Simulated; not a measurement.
**Run report: Ti, geometry relaxation (part 1 of 2)**

Ti (P6₃/mmc, 4 atoms in the cell), computed with DFT PBEsol, scalar-relativistic, plane waves, PAW, no spin polarisation.

The structure was made by swapping elements on the sites of another compound; it need not be a known phase. It belongs to a series of runs on one base structure; here: Ge -> Ti on all its sites, cell and atoms relaxed.

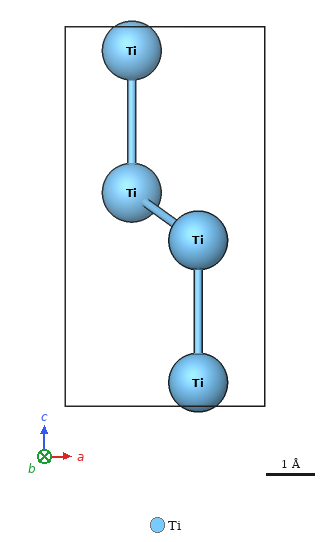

Fig. 1: The structure as given in the input (ball-and-stick view of the cell of the calculation, along the b axis).

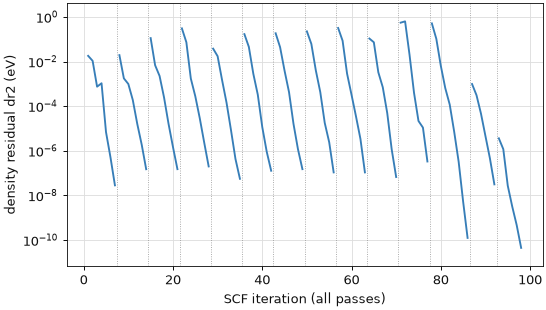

Fig. 2: Convergence of the self-consistent field: density residual dr2 against the SCF iteration. The dotted lines part the SCF passes of the relaxation: geometry steps, rejected trials and re-solves on a re-selected basis. The 14 passes take 6 to 9 iterations each, 98 in all.

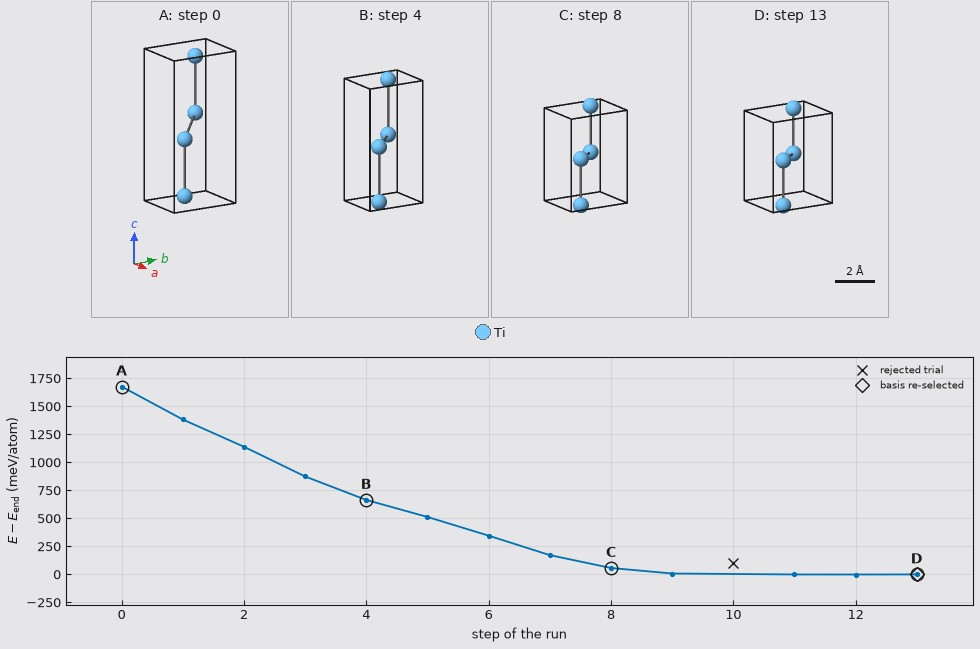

Fig. 3: Frames of the relaxation (ball-and-stick view of the cell of the calculation, seen slightly off an axis) above the curves, on which the letters mark them (the first geometry is step 0 here and step 1 in the log).

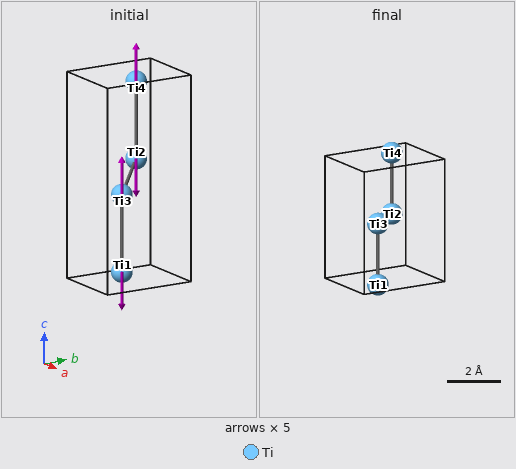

Fig. 4: Before (left) and after (right) the relaxation, at one scale (ball-and-stick view of the cell of the calculation, seen slightly off an axis). The pink arrows give the displacements (without the part carried along by the change of the cell), magnified 5 times. The largest moves relative to the cell, 0.30 Å, are those of Ti1, Ti2, Ti3 and Ti4. The volume changes by −44.9 %, with a = b 4.857 → 4.687 Å (−3.5 %), c 8.016 → 4.747 Å (−40.8 %). Distances before and after: Ti1–Ti3 5.016 → 2.374 Å, Ti1–Ti4 2.980 → 2.706 Å. New bonds form: Ti1–Ti3 (5.02 → 2.37 Å), Ti2–Ti4 (5.02 → 2.37 Å). Among the angles that change: Ti3–Ti1–Ti4 109.8° → 90.0°, Ti4–Ti1–Ti4 109.2° → 120.0°. The space group (tolerance 0.01 Å) goes from P6_3/mmc (No. 194) to P6/mmm (No. 191). The energy falls by 1678 meV per atom in 12 geometry steps. Largest force component: 0.11 eV/Å at the start, 0.0013 eV/Å at the end. The pressure goes from −8.38 to 0.01 GPa. The line search rejected the trial step at point 10 (counted from 0) and went back. A last SCF at the same geometry on a re-selected plane-wave basis shifts the energy by +0.8 meV per atom. (Atoms are counted from 1 in the order of the input.)

The input and output of the run follow.

The input
```yaml
crystal:
  lattice:
    - [4.8570618897, 0.0, 0.0]
    - [-2.4285309449, 4.2063389843, 0.0]
    - [0.0, 0.0, 8.0158146929]
  atoms:
    - { symbol: Ti, position: [0.6666666667, 0.3333333333, 0.0629118566] }
    - { symbol: Ti, position: [0.3333333333, 0.6666666667, 0.5629118566] }
    - { symbol: Ti, position: [0.6666666667, 0.3333333333, 0.4370881434] }
    - { symbol: Ti, position: [0.3333333333, 0.6666666667, 0.9370881434] }
basis:
  ecutwfc: 420
kpoints:
  mp_grid: { grid: [6, 6, 4] }
hamiltonian:
  xc: pbesol
scf:
  occupations: { method: gaussian, width: 0.1 }
output:
  forces: true
  stress: true
  eigenvalues: true
relax:
  adjacent_minimum: "off"
  f_tol: 0.05
  max_steps: 60
  cell: { stress_tol: 0.5 }
```

Launched with:
```bash
dft run input.yaml --threads 1 --pin off --max-ram 2560MiB --backend cpu --events-out ev --progress --plain --runs-dir out
```

Output
```
Engine: dft, x86_64-unknown-linux-gnu
Pseudopotentials: kind: paw
Pseudopotential: Ti, paw, valence charge 12, recommended cutoff 420 eV (normal), Ti.paw
Functional definition: PBEsol
  exchange = pbesol_x
  correlation = pbesol_c
Crystal: 4 atoms, lattice volume = 163.767 Å³
Basis set: ecut = 420 eV, 3213 PW (Γ), exchange–correlation on 72×72×108 points (8 copies of the dense FFT grid, shifted against one another)
Bands: 29, of which v1, the nominal top of the filled ones, is band 24 counted from 1 (23 counted from 0)
Symmetry: 24 space group operations
Space group: P63/mmc (ITA 194), of the structure as read, at distance tolerance 5.5e-5 Å
k-points: 21 of 144
Non-local potential: Ti, projectors of the file, l = 0: 3, l = 1: 2, l = 2: 3, l = 3: 1
PAW form: soft (Blöchl's): semilocal exchange-correlation on the pseudo side does not see the compensation charge
PAW frozen core: Ti, regenerated for the run's functional, and the local potential with it (the file was generated under x = pbe(κ = 0.804, μ = 0.2195149727645171), c = pbe(β = 0.06672455060314922))
PAW one-centre angular grid: Ti, 590 points (default); XC on 64 Gauss nodes
Initial density: superposition of atomic densities (neutral atoms: chi_scale 0, normalization atom), corrected by the library's trained network
Initial wavefunctions: pseudopotential atomic-orbital guess
Functional: x = pbesol(κ = 0.804, μ = 0.12345679012345678), c = pbesol(β = 0.046)
SCF iter   1: F=—  HF=-9882.966556 eV  |F-HF|=—  |Δ(HF+E_count)|=         —  Δρ=3.83e-3  dr2=1.81e-2  ethr=1.77e-3  ⟨swp⟩=4.7  Hψ=5459  notcnv=0
automatic band count: the SCF goes on with 34 bands, as 29 were too few: the levels above may hold too much charge
preconditioner: auto → LDOS  [metal: Δε(μ)=0.004 eV  Ē_g=1.375 eV  σ=0.100 eV  W_gap=0.02  n_scr=34 (ndim 8)  ℏωp=11.6 eV  f_vac=0.010  D(μ)=28.32/eV (n_scr^D=500)  β→1.0]
SCF iter   2: F=—  HF=-9882.967189 eV  |F-HF|=—  |Δ(HF+E_count)|=   6.32e-4  Δρ=2.73e-3  dr2=1.08e-2  ethr=3.77e-5  ⟨swp⟩=2.1  Hψ=1503  notcnv=0  defer=17
SCF iter   3: F=—  HF=-9882.965314 eV  |F-HF|=—  |Δ(HF+E_count)|=   1.87e-3  Δρ=7.45e-4  dr2=7.52e-4  ethr=2.25e-5  ⟨swp⟩=3.0  Hψ=1377  notcnv=0  defer=17
SCF iter   4: F=—  HF=-9882.965431 eV  |F-HF|=—  |Δ(HF+E_count)|=   1.17e-4  Δρ=8.34e-4  dr2=1.07e-3  ethr=1.57e-6  ⟨swp⟩=3.0  Hψ=1381  notcnv=0  defer=17
SCF iter   5: F=—  HF=-9882.965256 eV  |F-HF|=—  |Δ(HF+E_count)|=   1.74e-4  Δρ=7.24e-5  dr2=6.93e-6  ethr=1.57e-6  ⟨swp⟩=1.5  Hψ=768  notcnv=0  defer=17
SCF iter   6: F=—  HF=-9882.965248 eV  |F-HF|=—  |Δ(HF+E_count)|=   8.55e-6  Δρ=2.33e-5  dr2=5.13e-7  ethr=1.44e-8  ⟨swp⟩=2.7  Hψ=1230  notcnv=0  defer=17
SCF iter   7: F=-9882.965247 eV  HF=-9882.965247 eV  |F-HF|=8.68e-9  |Δ(HF+E_count)|=   1.33e-7  Δρ=4.49e-6  dr2=2.84e-8  ethr=2.08e-10  ⟨swp⟩=8.3  Hψ=2737  notcnv=0
SCF 1 converged in 7 iterations: F = -9882.965247 eV  dr2 = 2.84e-8
  greatest PAW one-centre occupation: 0.999 electrons in one spin orbital (limit 2), on the Ti atom at site 3 (counted from 0), in its partial waves of l = 0
relax step   1: F+E_penalty+E_count = -9882.96524748 eV  Δ(F+E_penalty+E_count) = +0.000e0 eV  max|allowed force component| = 1.081e-1 eV/Å  Δτ_max = 0.0000 Å  P = -8.379 GPa  Ω = 163.767 Å³  (7 SCF iters, dr2 threshold 1.00e-7 eV, accepted)
Crystal: 4 atoms, lattice volume = 141.329 Å³
Basis set: ecut = 420 eV, 2779 PW (Γ), exchange–correlation on 72×72×108 points (8 copies of the dense FFT grid, shifted against one another)
Bands: 34, of which v1, the nominal top of the filled ones, is band 24 counted from 1 (23 counted from 0)
Initial density: handed on by an earlier stage of this run
Initial wavefunctions: those handed on with the density
iter 1 solved again at ethr=4.05e-5 eV; its pass at ethr=3.10e-3 eV (dr2=1.94e-2 eV) is discarded
SCF iter   1: F=—  HF=-9884.142666 eV  |F-HF|=—  |Δ(HF+E_count)|=         —  Δρ=4.47e-3  dr2=1.95e-2  ethr=4.05e-5  ⟨swp⟩=1.0  Hψ=4150  notcnv=0
preconditioner: auto → Kerker (q_TF=auto, 2.279 Å⁻¹)  [metal: Δε(μ)=0.015 eV  Ē_g=1.536 eV  σ=0.100 eV  W_gap=0.08  n_scr=34 (ndim 8)  ℏωp=12.5 eV  f_vac=0.000  D(μ)=25.62/eV (n_scr^D=450)]
SCF iter   2: F=—  HF=-9884.140491 eV  |F-HF|=—  |Δ(HF+E_count)|=   2.18e-3  Δρ=1.68e-3  dr2=1.77e-3  ethr=4.05e-5  ⟨swp⟩=1.0  Hψ=714  notcnv=0
SCF iter   3: F=—  HF=-9884.140718 eV  |F-HF|=—  |Δ(HF+E_count)|=   2.27e-4  Δρ=8.28e-4  dr2=9.93e-4  ethr=3.69e-6  ⟨swp⟩=1.1  Hψ=728  notcnv=0
SCF iter   4: F=—  HF=-9884.140734 eV  |F-HF|=—  |Δ(HF+E_count)|=   1.62e-5  Δρ=2.57e-4  dr2=1.90e-4  ethr=2.07e-6  ⟨swp⟩=1.0  Hψ=714  notcnv=0
SCF iter   5: F=—  HF=-9884.140751 eV  |F-HF|=—  |Δ(HF+E_count)|=   1.66e-5  Δρ=7.57e-5  dr2=1.62e-5  ethr=3.96e-7  ⟨swp⟩=1.5  Hψ=773  notcnv=0
SCF iter   6: F=—  HF=-9884.140756 eV  |F-HF|=—  |Δ(HF+E_count)|=   5.58e-6  Δρ=2.94e-5  dr2=1.88e-6  ethr=3.37e-8  ⟨swp⟩=2.0  Hψ=860  notcnv=0
SCF iter   7: F=-9884.140757 eV  HF=-9884.140757 eV  |F-HF|=2.45e-8  |Δ(HF+E_count)|=   5.80e-7  Δρ=9.38e-6  dr2=1.50e-7  ethr=8.33e-10  ⟨swp⟩=6.4  Hψ=2689  notcnv=0
SCF 2 converged in 7 iterations: F = -9884.140757 eV  dr2 = 1.50e-7
[... from here on the iterations of each SCF are left out, up to the last one ...]
relax step   2: F+E_penalty+E_count = -9884.14075699 eV  Δ(F+E_penalty+E_count) = -1.176e0 eV  max|allowed force component| = 1.722e-1 eV/Å  Δτ_max = 0.0107 Å  P = -8.224 GPa  Ω = 141.329 Å³  energy of the carried Pulay correction = +3.189e-4 eV  (7 SCF iters, dr2 threshold 4.00e-7 eV, accepted)
Crystal: 4 atoms, lattice volume = 122.584 Å³
Basis set: ecut = 420 eV, 2383 PW (Γ), exchange–correlation on 72×72×108 points (8 copies of the dense FFT grid, shifted against one another)
preconditioner: auto → Kerker (q_TF=auto, 2.334 Å⁻¹)  [metal: Δε(μ)=0.008 eV  Ē_g=1.740 eV  σ=0.100 eV  W_gap=0.05  n_scr=22 (ndim 8)  ℏωp=13.4 eV  f_vac=0.000  D(μ)=19.09/eV (n_scr^D=312)]
SCF 3 converged in 7 iterations: F = -9885.113820 eV  dr2 = 1.51e-7
relax step   3: F+E_penalty+E_count = -9885.11381959 eV  Δ(F+E_penalty+E_count) = -9.731e-1 eV  max|allowed force component| = 5.150e-1 eV/Å  Δτ_max = 0.0351 Å  P = -7.387 GPa  Ω = 122.584 Å³  energy of the carried Pulay correction = +6.239e-4 eV  (7 SCF iters, dr2 threshold 4.00e-7 eV, accepted)
Crystal: 4 atoms, lattice volume = 107.411 Å³
Basis set: ecut = 420 eV, 2069 PW (Γ), exchange–correlation on 72×72×108 points (8 copies of the dense FFT grid, shifted against one another)
preconditioner: auto → Kerker (q_TF=auto, 2.386 Å⁻¹)  [metal: Δε(μ)=0.008 eV  Ē_g=2.026 eV  σ=0.100 eV  W_gap=0.05  n_scr=22 (ndim 8)  ℏωp=14.3 eV  f_vac=0.000  D(μ)=11.16/eV (n_scr^D=134)]
the search or the solves at the SCF's close seem to have found levels that the self-consistency loop had missed (the run counts 1). By its estimate they hold under 1e-12 electrons; where the run keeps them, the occupations were computed again with them
SCF 4 converged in 7 iterations: F = -9886.174981 eV  dr2 = 2.00e-7
relax step   4: F+E_penalty+E_count = -9886.17498097 eV  Δ(F+E_penalty+E_count) = -1.061e0 eV  max|allowed force component| = 1.027e0 eV/Å  Δτ_max = 0.1114 Å  P = -6.705 GPa  Ω = 107.411 Å³  energy of the carried Pulay correction = +9.017e-4 eV  (7 SCF iters, dr2 threshold 4.00e-7 eV, accepted)
Crystal: 4 atoms, lattice volume = 97.196 Å³
Basis set: ecut = 420 eV, 1911 PW (Γ), exchange–correlation on 72×72×108 points (8 copies of the dense FFT grid, shifted against one another)
preconditioner: auto → Kerker (q_TF=auto, 2.426 Å⁻¹)  [metal: Δε(μ)=0.029 eV  Ē_g=2.312 eV  σ=0.100 eV  W_gap=0.16  n_scr=22 (ndim 8)  ℏωp=15.1 eV  f_vac=0.000  D(μ)=12.15/eV (n_scr^D=182)]
SCF 5 converged in 7 iterations: F = -9887.014442 eV  dr2 = 5.58e-8
relax step   5: F+E_penalty+E_count = -9887.01444177 eV  Δ(F+E_penalty+E_count) = -8.395e-1 eV  max|allowed force component| = 4.627e-3 eV/Å  Δτ_max = 0.1486 Å  P = -5.168 GPa  Ω = 97.196 Å³  energy of the carried Pulay correction = +1.107e-3 eV  (7 SCF iters, dr2 threshold 4.00e-7 eV, accepted)
Crystal: 4 atoms, lattice volume = 91.204 Å³
Basis set: ecut = 420 eV, 1743 PW (Γ), exchange–correlation on 72×72×108 points (8 copies of the dense FFT grid, shifted against one another)
preconditioner: auto → Kerker (q_TF=auto, 2.451 Å⁻¹)  [metal: Δε(μ)=0.013 eV  Ē_g=2.463 eV  σ=0.100 eV  W_gap=0.07  n_scr=22 (ndim 8)  ℏωp=15.6 eV  f_vac=0.000  D(μ)=12.16/eV (n_scr^D=182)]
the search or the solves at the SCF's close seem to have found levels that the self-consistency loop had missed (the run counts 1). By its estimate they hold under 1e-12 electrons; where the run keeps them, the occupations were computed again with them
SCF 6 converged in 7 iterations: F = -9887.621324 eV  dr2 = 1.28e-7
relax step   6: F+E_penalty+E_count = -9887.62132352 eV  Δ(F+E_penalty+E_count) = -6.069e-1 eV  max|allowed force component| = 3.632e-1 eV/Å  Δτ_max = 0.0253 Å  P = -3.797 GPa  Ω = 91.204 Å³  energy of the carried Pulay correction = +1.234e-3 eV  (7 SCF iters, dr2 threshold 4.00e-7 eV, accepted)
Crystal: 4 atoms, lattice volume = 86.150 Å³
Basis set: ecut = 420 eV, 1657 PW (Γ), exchange–correlation on 72×72×108 points (8 copies of the dense FFT grid, shifted against one another)
preconditioner: auto → Kerker (q_TF=auto, 2.475 Å⁻¹)  [metal: Δε(μ)=0.054 eV  Ē_g=2.615 eV  σ=0.100 eV  W_gap=0.29  n_scr=22 (ndim 8)  ℏωp=16.0 eV  f_vac=0.000  D(μ)=9.00/eV (n_scr^D=108)]
SCF 7 converged in 7 iterations: F = -9888.288686 eV  dr2 = 1.51e-7
relax step   7: F+E_penalty+E_count = -9888.28868640 eV  Δ(F+E_penalty+E_count) = -6.674e-1 eV  max|allowed force component| = 5.796e-1 eV/Å  Δτ_max = 0.0427 Å  P = -1.117 GPa  Ω = 86.150 Å³  energy of the carried Pulay correction = +1.347e-3 eV  (7 SCF iters, dr2 threshold 4.00e-7 eV, accepted)
Crystal: 4 atoms, lattice volume = 83.189 Å³
Basis set: ecut = 420 eV, 1607 PW (Γ), exchange–correlation on 72×72×108 points (8 copies of the dense FFT grid, shifted against one another)
preconditioner: auto → Kerker (q_TF=auto, 2.489 Å⁻¹)  [metal: Δε(μ)=0.016 eV  Ē_g=2.761 eV  σ=0.100 eV  W_gap=0.09  n_scr=22 (ndim 8)  ℏωp=16.3 eV  f_vac=0.000  D(μ)=6.95/eV (n_scr^D=84)]
SCF 8 converged in 7 iterations: F = -9888.984287 eV  dr2 = 1.08e-7
relax step   8: F+E_penalty+E_count = -9888.98428664 eV  Δ(F+E_penalty+E_count) = -6.956e-1 eV  max|allowed force component| = 4.731e-1 eV/Å  Δτ_max = 0.0612 Å  P = +1.534 GPa  Ω = 83.189 Å³  energy of the carried Pulay correction = +1.414e-3 eV  (7 SCF iters, dr2 threshold 4.00e-7 eV, accepted)
Crystal: 4 atoms, lattice volume = 82.167 Å³
Basis set: ecut = 420 eV, 1583 PW (Γ), exchange–correlation on 72×72×108 points (8 copies of the dense FFT grid, shifted against one another)
preconditioner: auto → Kerker (q_TF=auto, 2.494 Å⁻¹)  [metal: Δε(μ)=0.030 eV  Ē_g=2.910 eV  σ=0.100 eV  W_gap=0.17  n_scr=20 (ndim 8)  ℏωp=16.4 eV  f_vac=0.000  D(μ)=6.40/eV (n_scr^D=70)]
SCF 9 converged in 7 iterations: F = -9889.443532 eV  dr2 = 1.08e-7
relax step   9: F+E_penalty+E_count = -9889.44353163 eV  Δ(F+E_penalty+E_count) = -4.592e-1 eV  max|allowed force component| = 1.214e-2 eV/Å  Δτ_max = 0.0707 Å  P = +3.937 GPa  Ω = 82.167 Å³  energy of the carried Pulay correction = +1.438e-3 eV  (7 SCF iters, dr2 threshold 4.00e-7 eV, accepted)
Crystal: 4 atoms, lattice volume = 90.074 Å³
Basis set: ecut = 420 eV, 1727 PW (Γ), exchange–correlation on 72×72×108 points (8 copies of the dense FFT grid, shifted against one another)
preconditioner: auto → LDOS  [metal: Δε(μ)=0.045 eV  Ē_g=2.781 eV  σ=0.100 eV  W_gap=0.25  n_scr=20 (ndim 8)  ℏωp=15.7 eV  f_vac=0.017  D(μ)=6.68/eV (n_scr^D=70)  β→1.0]
preconditioner: auto → Kerker (q_TF=auto, 2.457 Å⁻¹)  [metal: Δε(μ)=0.038 eV  Ē_g=2.752 eV  σ=0.100 eV  W_gap=0.21  n_scr=20 (ndim 8)  ℏωp=15.7 eV  f_vac=0.001  D(μ)=6.82/eV (n_scr^D=70)  β→0.5]
SCF 10 converged in 7 iterations: F = -9889.641045 eV  dr2 = 6.70e-8
relax step  10: F+E_penalty+E_count = -9889.64104475 eV  Δ(F+E_penalty+E_count) = -1.975e-1 eV  max|allowed force component| = 3.960e-1 eV/Å  Δτ_max = 0.0335 Å  P = -0.343 GPa  Ω = 90.074 Å³  energy of the carried Pulay correction = +1.259e-3 eV  (7 SCF iters, dr2 threshold 4.00e-7 eV, accepted)
```

The PBEsol cell relaxation behind this (4 atoms in its input) took 1.7 min of wall time on one thread of Intel Xeon Platinum 8175M (Skylake/Cascade Lake), with a peak memory of 0.51 GiB. The host was shared with other jobs. The program was a development build.
